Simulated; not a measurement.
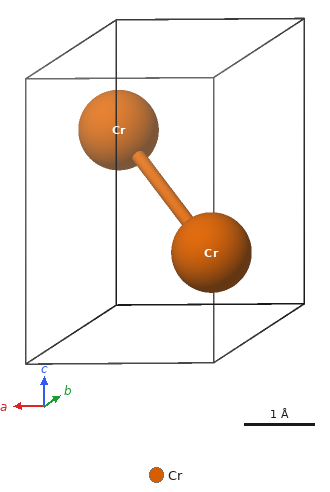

The structure (ball-and-stick view of the cell of the calculation, seen at an oblique angle). Near neighbours in the crystal (not all of them lie inside the picture): Cr has 12 Cr at 2.71 Å.

## Run report: Cr, single-point calculation

Cr (2 atoms in the cell), computed with DFT, LDA, PAW with the program's default frozen-core files, scalar-relativistic, spin-polarised.

The structure derives from an entry of the Crystallography Open Database. It belongs to a series of runs on one base structure; here: parallel moments, PAW files. Figures and captions count atoms from 1; the log counts them from 0 in places.

**What the program printed**
```
Engine: dft, x86_64-unknown-linux-gnu
Pseudopotentials: kind: paw
Pseudopotential: Cr, paw, valence charge 14, recommended cutoff 420 eV (normal), Cr.paw
Functional definition: SPW92
  exchange = slater_x
  correlation = pw_c
Crystal: 2 atoms, lattice volume = 28.131 Å³
Basis set: ecut = 420 eV, 549 PW (Γ)
Bands: 21, of which v1, the nominal top of the filled ones, is band 14 counted from 1 (13 counted from 0)
Symmetry: 24 space group operations
Space group: P63/mmc (ITA 194), of the structure as read, at distance tolerance 3.0e-5 Å
Magnetic group: BNS 194.263 (UNI 1493), of the structure as read, at distance tolerance 3.0e-5 Å
k-points: 76 of 1008
Non-local potential: Cr, projectors of the file, l = 0: 3, l = 1: 2, l = 2: 3, l = 3: 1
PAW form: soft (Blöchl's): semilocal exchange-correlation on the pseudo side does not see the compensation charge
PAW frozen core: Cr, regenerated for the run's functional, and the local potential with it (the file was generated under x = pbe(κ = 0.804, μ = 0.2195149727645171), c = pbe(β = 0.06672455060314922))
PAW one-centre angular grid: Cr, 590 points (default); XC on 64 Gauss nodes
Initial density: superposition of atomic densities (chi_scale 0.1, normalization cell)
Starting moments: Σ|m| = 6 μB on 2 of 2 sites
Initial wavefunctions: pseudopotential atomic-orbital guess
Functional: x = slater, c = lda
SCF iter   1: F=—  HF=-6646.942839 eV  |F-HF|=—  |Δ(HF+E_count)|=         —  Δρ=2.07e-1 (↑2.07e-1 ↓5.63e-2)  dr2=1.25e1  dr2_m=2.70e0  M=3.248 μB ∫|m|=3.248 μB  β_m=0.30  ethr=3.10e-3  ⟨swp⟩=3.3  Hψ=11259  notcnv=0
preconditioner: auto → none  [metal: Δε(μ)=0.003 eV  Ē_g=5.889 eV  σ=0.030 eV  W_gap=0.03  n_scr=8 (ndim 8)  ℏωp=24.3 eV  f_vac=0.000  D(μ)=2.83/eV (n_scr^D=34)  sad-step TF]
SCF iter   2: F=—  HF=-6644.473498 eV  |F-HF|=—  |Δ(HF+E_count)|=    2.47e0  Δρ=1.17e-1 (↑1.17e-1 ↓4.52e-2)  dr2=2.75e0  dr2_m=1.38e0  M=3.792 μB ∫|m|=3.792 μB  β_m=0.30  ethr=3.10e-3  ⟨swp⟩=2.0  Hψ=7150  notcnv=0  defer=147
Mixer restart at iter 2: flushing history
spin-set hold released at iteration 2 (the charge has settled, or the pull on large starting moments outlasts its swing): the magnetisation degrees of freedom join the quasi-Newton model from the next iteration; the mixer history was flushed
SCF iter   3: F=—  HF=-6644.001041 eV  |F-HF|=—  |Δ(HF+E_count)|=   4.72e-1  Δρ=4.62e-2 (↑4.46e-2 ↓4.62e-2)  dr2=1.04e-1  dr2_m=4.78e-1  M=3.861 μB ∫|m|=3.861 μB  β_m=0.37  ethr=3.10e-3  ⟨swp⟩=2.9  Hψ=6274  notcnv=0  defer=138
SCF iter   4: F=—  HF=-6644.060138 eV  |F-HF|=—  |Δ(HF+E_count)|=   5.91e-2  Δρ=4.47e-2 (↑4.47e-2 ↓3.41e-2)  dr2=8.85e-2  dr2_m=3.87e-1  M=3.484 μB ∫|m|=3.484 μB  β_m=0.36  ethr=3.73e-4  ⟨swp⟩=2.9  Hψ=6894  notcnv=0  defer=112
SCF iter   5: F=—  HF=-6644.188194 eV  |F-HF|=—  |Δ(HF+E_count)|=   1.28e-1  Δρ=2.72e-2 (↑2.49e-2 ↓2.72e-2)  dr2=1.35e-3  dr2_m=1.75e-1  M=2.929 μB ∫|m|=2.929 μB  β_m=0.20  ethr=3.16e-4  ⟨swp⟩=2.1  Hψ=4883  notcnv=0  defer=112
SCF iter   6: F=—  HF=-6644.278942 eV  |F-HF|=—  |Δ(HF+E_count)|=   9.07e-2  Δρ=1.53e-2 (↑1.20e-2 ↓1.53e-2)  dr2=6.15e-3  dr2_m=4.72e-2  M=2.380 μB ∫|m|=2.381 μB  β_m=0.57  ethr=4.81e-6  ⟨swp⟩=2.4  Hψ=6607  notcnv=0  defer=113
SCF iter   7: F=—  HF=-6644.315438 eV  |F-HF|=—  |Δ(HF+E_count)|=   3.65e-2  Δρ=3.56e-3 (↑3.56e-3 ↓3.39e-3)  dr2=1.32e-4  dr2_m=3.05e-3  M=1.661 μB ∫|m|=1.661 μB  β_m=0.78  ethr=4.81e-6  ⟨swp⟩=2.4  Hψ=6475  notcnv=0  defer=113
SCF iter   8: F=—  HF=-6644.318888 eV  |F-HF|=—  |Δ(HF+E_count)|=   3.45e-3  Δρ=2.47e-3 (↑2.47e-3 ↓2.26e-3)  dr2=4.84e-5  dr2_m=1.43e-3  M=1.433 μB ∫|m|=1.433 μB  β_m=0.89  ethr=4.70e-7  ⟨swp⟩=2.5  Hψ=5981  notcnv=0  defer=110
SCF iter   9: F=—  HF=-6644.321313 eV  |F-HF|=—  |Δ(HF+E_count)|=   2.43e-3  Δρ=1.67e-3 (↑1.27e-3 ↓1.67e-3)  dr2=3.27e-4  dr2_m=4.22e-4  M=1.033 μB ∫|m|=1.033 μB  β_m=0.79  ethr=1.73e-7  ⟨swp⟩=2.9  Hψ=6413  notcnv=0  defer=110
SCF iter  10: F=—  HF=-6644.321214 eV  |F-HF|=—  |Δ(HF+E_count)|=   9.98e-5  Δρ=1.18e-3 (↑1.18e-3 ↓1.10e-3)  dr2=6.53e-6  dr2_m=3.34e-4  M=1.029 μB ∫|m|=1.029 μB  β_m=0.88  ethr=1.73e-7  ⟨swp⟩=2.3  Hψ=5299  notcnv=0  defer=109
SCF iter  11: F=—  HF=-6644.321551 eV  |F-HF|=—  |Δ(HF+E_count)|=   3.37e-4  Δρ=4.35e-4 (↑4.35e-4 ↓2.22e-4)  dr2=2.08e-5  dr2_m=2.46e-5  M=1.144 μB ∫|m|=1.144 μB  β_m=0.84  ethr=2.33e-8  ⟨swp⟩=2.8  Hψ=5820  notcnv=0  defer=109
SCF iter  12: F=—  HF=-6644.321568 eV  |F-HF|=—  |Δ(HF+E_count)|=   1.66e-5  Δρ=1.02e-4 (↑3.04e-5 ↓1.02e-4)  dr2=2.00e-6  dr2_m=7.74e-7  M=1.126 μB ∫|m|=1.126 μB  β_m=0.69  ethr=2.33e-8  ⟨swp⟩=2.1  Hψ=5276  notcnv=0  defer=109
SCF iter  13: F=—  HF=-6644.321568 eV  |F-HF|=—  |Δ(HF+E_count)|=   9.14e-8  Δρ=3.37e-5 (↑1.76e-5 ↓3.37e-5)  dr2=7.83e-8  dr2_m=1.60e-7  M=1.123 μB ∫|m|=1.123 μB  β_m=0.84  ethr=3.57e-10  ⟨swp⟩=4.6  Hψ=12504  notcnv=0
iter 14 did not close the SCF: its close was put off for a magnetic moment that had not settled (scf_convergence_deferred on its scf_iter line)
SCF iter  14: F=-6644.321568 eV  HF=-6644.321568 eV  |F-HF|=1.12e-8  |Δ(HF+E_count)|=   1.67e-7  Δρ=8.22e-6 (↑8.22e-6 ↓5.24e-6)  dr2=1.45e-8  dr2_m=7.66e-9  M=1.120 μB ∫|m|=1.120 μB  β_m=0.91  ethr=2.79e-10  ⟨swp⟩=3.8  Hψ=8959  notcnv=0
SCF iter  15: F=-6644.321568 eV  HF=-6644.321568 eV  |F-HF|=1.27e-11  |Δ(HF+E_count)|=   2.57e-9  Δρ=8.01e-7 (↑5.98e-7 ↓8.01e-7)  dr2=2.94e-11  dr2_m=1.19e-10  M=1.121 μB ∫|m|=1.121 μB  ethr=5.16e-11  ⟨swp⟩=1.1  Hψ=8505  notcnv=0
SCF 1 converged in 15 iterations: F = -6644.321568 eV  dr2 = 2.94e-11
  greatest PAW one-centre occupation: 1.000 electrons in one spin orbital (limit 2), on the Cr atom at site 1 (counted from 0), in its partial waves of l = 0
```

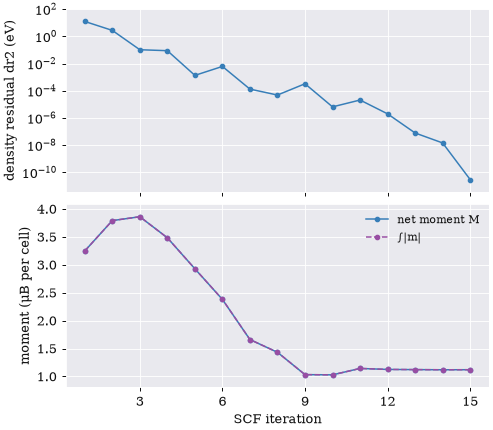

Convergence of the self-consistent field: density residual dr2 and magnetic moment against the SCF iteration. The residual falls unevenly and jumps up by a factor of two or more 3 times on the way down. The net moment goes from 3.2 to 1.1 μB per cell, with excursions between 1.0 and 3.9 on the way.

```
SCF converged after 15 iterations
Magnetization: 1.1207 μB (14.5603 up, 13.4397 down)
Absolute magnetization: 1.1207 μB (∫|ρ↑−ρ↓|, with the PAW one-centre terms)
Spin contamination: 0.0013 ħ² per cell (⟨S²⟩ above its minimum at these occupations)
Per-site moments (μB) at R_I (Å): [(0.5100067641381207, 1.1158327308725133), (0.5100067641381208, 1.1158327308725133)]
Free energy (F): -6644.321568 eV
Harris-Foulkes:  -6644.321568 eV  (|F-HF|=1.27e-11)
Internal energy: -6644.308825 eV  (E = F + TS)
E sigma→0 (E₀):  -6644.315196 eV
Entropy (-TS):   -0.012743 eV (-6.372 meV/atom)
Fermi energy:    14.863889 eV
--- Per-component energies (eV) ---
  E_band       = -396.513434
  E_kinetic    = 678.848657
  E_local      = -2705.020620  (includes V_loc(G=0)·N_el)
  E_nonlocal   = 165.832322
  E_hartree    = 1146.619807
  E_xc         = -274.119390
  E_vxc        = -351.499124  (∫ρ·V_xc dr)
  E_paw        = -2280.378613  (= ΣΔE_a)
  E_vpaw       = -477.914726  (= ΣTr[D̂ρ^β])
  E_aug_tail   = 0.000727  (compensation charges beyond the density's cutoff)
  E_ewald      = -3376.821965
  E_core_change = 0.730249  (= ΣΔE_core)
  E_smearing   = -0.012743  (= −TS)
  E_closure    = 0.000000  (closes the sum)
  Σ components = -6644.321568   (vs F -6644.321568, Δ=0.00e0)
--- Forces (eV/Å), atoms counted from 1 ---
  atom   1  Cr     0.00000000    -0.00000000     0.00000000
  atom   2  Cr     0.00000000     0.00000000     0.00000000
  max |Σ_I F_I| component: 0.00e0 eV/Å
--- Stress (GPa, compression-positive) ---
      -40.512924       0.000000       0.000000
       -0.000000     -40.512924       0.000000
        0.000000       0.000000     -33.963750
  P = ⅓ Tr σ = -38.3299 GPa (-383.299 kbar)
--- Band table (eV; the first three rows and the last of 152) ---
  k-point 0 ↑: bands = ["-56.2228", "-56.1306", "-28.0632", "-27.6848", "-27.6848", "-27.6164", "-27.6164", "-27.5604", "7.8340", "11.3980", "14.3512", "14.3512", "14.3673", "14.7237", "14.7237", "15.1793", "15.1793", "15.3970", "16.4343", "16.4343", "22.2741"]
  k-point 1 ↑: bands = ["-56.2183", "-56.1352", "-28.0389", "-27.6814", "-27.6814", "-27.6198", "-27.6198", "-27.5859", "8.0141", "11.3242", "14.3000", "14.3000", "14.3004", "14.6602", "14.6602", "14.9444", "15.3156", "15.3156", "16.4240", "16.4240", "23.0938"]
  k-point 2 ↑: bands = ["-56.2055", "-56.1481", "-27.9705", "-27.6719", "-27.6719", "-27.6570", "-27.6293", "-27.6293", "8.5355", "10.9870", "14.1257", "14.2017", "14.2375", "14.2375", "14.5103", "14.5103", "15.6153", "15.6153", "16.3626", "16.3626", "25.0301"]
  k-point 75 ↓: bands = ["-55.6066", "-55.6066", "-27.5017", "-27.5017", "-27.4281", "-27.3940", "-27.1857", "-27.1857", "13.1515", "13.2261", "13.2261", "13.2617", "14.1101", "14.1101", "15.4779", "15.7487", "16.9598", "16.9598", "21.5843", "21.5843", "22.6273"]
```

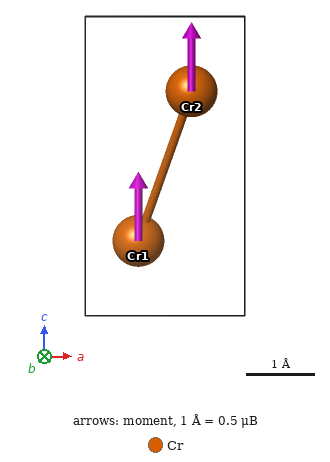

Magnetic moments of the sites as pink arrows (ball-and-stick view of the cell of the calculation, along the b axis; atoms are numbered from 1 in the order of the input); small moments hardly show. The run is collinear, so the axis drawn is arbitrary. Site moments: Cr1, Cr2 (0.51 μB). They are counted near the atoms and needn't add up to the moment of the cell.

The run was set up as follows.

**Input file**
```yaml
crystal:
  lattice:
    - [2.714, 0.0, 0.0]
    - [-1.357, 2.3503929459, 0.0]
    - [0.0, 0.0, 4.41]
  atoms:
    - { symbol: Cr, position: [0.3333333333, 0.6666666667, 0.25], spin: 3.0 }
    - { symbol: Cr, position: [0.6666666667, 0.3333333333, 0.75], spin: 3.0 }
magnetization:
  spin_polarized: true
kpoints:
  mp_grid: { grid: [12, 12, 7] }
scf:
  occupations: { method: fermi_dirac, width: 0.03 }
  lower_state_search: "off"
hamiltonian:
  xc: lda
  pseudopotentials: { kind: paw }
output:
  forces: true
  stress: true
  eigenvalues: true
```

Run as:
```bash
dft run input.yaml --threads 2 --pin off --max-ram 4096MiB --backend cpu --events-out ev --progress --plain --runs-dir out
```

**Results in brief**

| quantity | value |
| --- | --- |
| outcome | converged |
| space group (tolerance 0.01 Å) | P6₃/mmc (194) |
| electrons treated | 28 |
| free energy | −6644.3216 eV |
| Fermi energy | 14.864 eV |
| net moment of the cell | 1.12 μB |
| integrated absolute moment | 1.12 μB |
| pressure | −38.33 GPa |
| largest force (length of the vector) | under 0.001 eV/Å |
| hardware | 2 threads of Intel Xeon (Granite Rapids), 16 GiB of memory available, shared host |
| wall time | 2.6 s (CPU time 4.6 s) |
| peak memory | 0.38 GiB |

**Remarks**

The cell is under a tension of 38 GPa at this level, so it is not at its equilibrium volume.
